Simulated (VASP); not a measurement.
# Neighbours in TiSb₂, shell by shell

TiSb₂ (space group I4/mcm, No. 140); a = 6.593 Å and c = 5.664 Å. The picture shows the structure after relaxing cell and atoms with PBEsol with D4 dispersion in VASP.

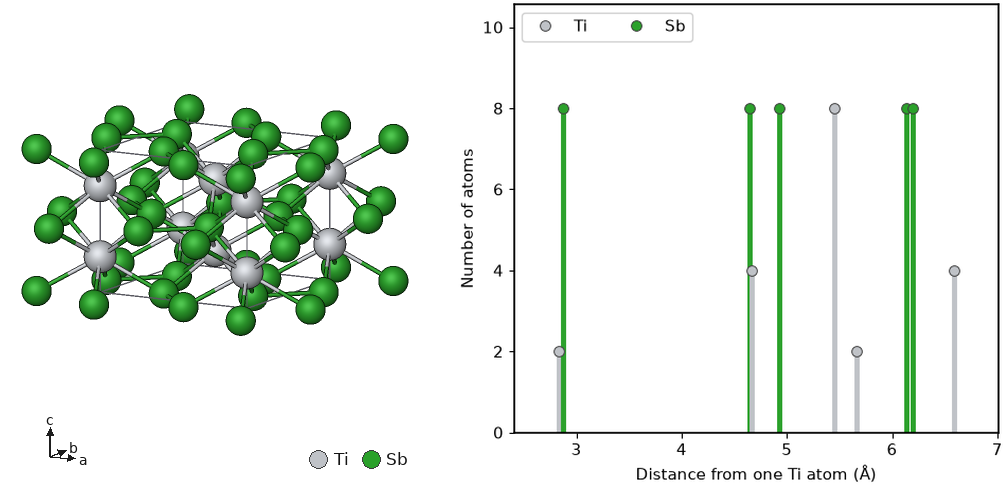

Counting outward from one Ti, the atoms come in shells: 2 Ti at 2.83 Å, 8 Sb at 2.87 Å, 8 Sb at 4.64 Å and 4 Ti at 4.66 Å. A pair distribution function has its peaks at these distances, each broadened by the atoms' motion. The nearest atoms are Ti themselves.

```
distance (Å)  element  atoms
       2.832       Ti      2
       2.873       Sb      8
       4.645       Sb      8
       4.662       Ti      4
       4.929       Sb      8
       5.455       Ti      8
       5.664       Ti      2
       6.133       Sb      8
       6.197       Sb      8
       6.593       Ti      4
```

Measured cost: 39 s on 8 MPI ranks of Intel Xeon 6975P-C (Granite Rapids), shared host (VASP, cell relaxation, PBEsol+D4, TiSb2, 6 atoms, k-mesh 8×8×8, cutoff 450 eV).
